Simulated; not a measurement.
## Run report: Si2H6F (charge −1), single-point calculation

System: Si2H6F, charge −1.
Method: RKS PBE-D4/def2-TZVPPD.

The geometry comes from this level: PBE0-D4/def2-TZVPD.

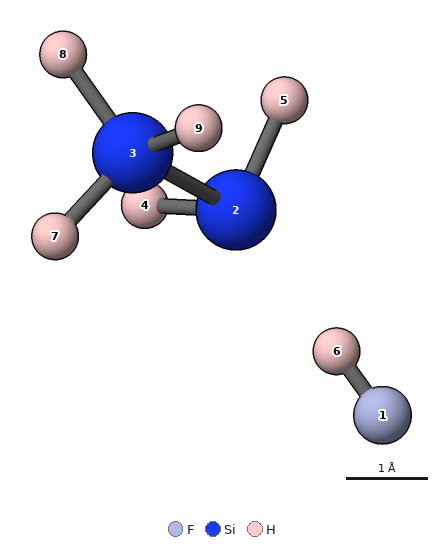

The structure (ball-and-stick view, seen at a tilt; atoms are numbered from 1 in the order of the input). Bond lengths as drawn: F–H 0.99 Å, H–Si 1.51 to 1.53 Å and Si–Si 2.35 Å.

Key numbers

| quantity | value |
| --- | --- |
| outcome | converged |
| total energy | −18561.8961 eV |
| mean-field energy | −18561.7097 eV |
| dispersion energy | −0.1864 eV |
| SCF solution under orbital rotations | stable |
| hardware | 4 threads of Intel Xeon, 31 GiB of memory available, shared host |
| wall time | 1 s (CPU time 3.2 s) |
| peak memory | 0.3 GiB |

The input
```yaml
crystal:
  periodic: [false, false, false]
  atoms:
    - {symbol: F, position_ang: [-0.351596, 0.264114, -3.470776]}
    - {symbol: Si, position_ang: [0.124524, 0.877011, -0.410567]}
    - {symbol: Si, position_ang: [-0.027495, -0.841723, 1.188423]}
    - {symbol: H, position_ang: [-0.771765, 1.857273, 0.340325]}
    - {symbol: H, position_ang: [1.464732, 1.416700, 0.080054]}
    - {symbol: H, position_ang: [-0.204806, 0.446179, -2.513389]}
    - {symbol: H, position_ang: [-1.369113, -1.524864, 1.202258]}
    - {symbol: H, position_ang: [0.201594, -0.521311, 2.645048]}
    - {symbol: H, position_ang: [0.933725, -1.973279, 0.938623]}
basis:
  gaussian: {orbitals: "def2-TZVPPD.json"}
total_charge: -1
hamiltonian: {xc: pbe, dispersion: d4}
```

Command:
```bash
dft run in.yaml --threads 4 --pin off --events-out ev --progress --plain --max-ram 9574MiB
```

Log
```
Functional definition: PBE
  name "PBE"
  cite "Perdew, Burke & Ernzerhof, Phys. Rev. Lett. 77, 3865 (1996) doi:10.1103/PhysRevLett.77.3865"
  parent pbe
  parameter kappa = 0.804
  parameter beta = 0.06672455060314922
  exchange = pbe_x(kappa = kappa, mu = beta*pi^2/3)
  correlation = pbe_c(beta = beta)
1161 factors; their error is unknown
mean field evaluation 1: about -18559.7413 eV, gradient 2.5e1 eV
mean field evaluation 2: about -18558.1803 eV, gradient 4.1e1 eV
mean field evaluation 4: about -18561.7313 eV, gradient 1.8e0 eV
mean field evaluation 8: about -18561.7384 eV, gradient 3.2e-2 eV
mean field evaluation 16: about -18561.7096 eV, gradient 5.0e-5 eV
mean field -18561.70962949 eV, -682.1302473052 hartree, gradient 5.0e-5 eV, S^2 0.000000; 0 other end points of the search recorded, 0 dependent functions left out
reference -18561.70969245 eV, -682.1302496190 hartree; 22, 22 occupied and 216, 216 virtual orbitals, 1161 factors
Total energy: -18561.89612912 eV, -682.1371010400 hartree
```
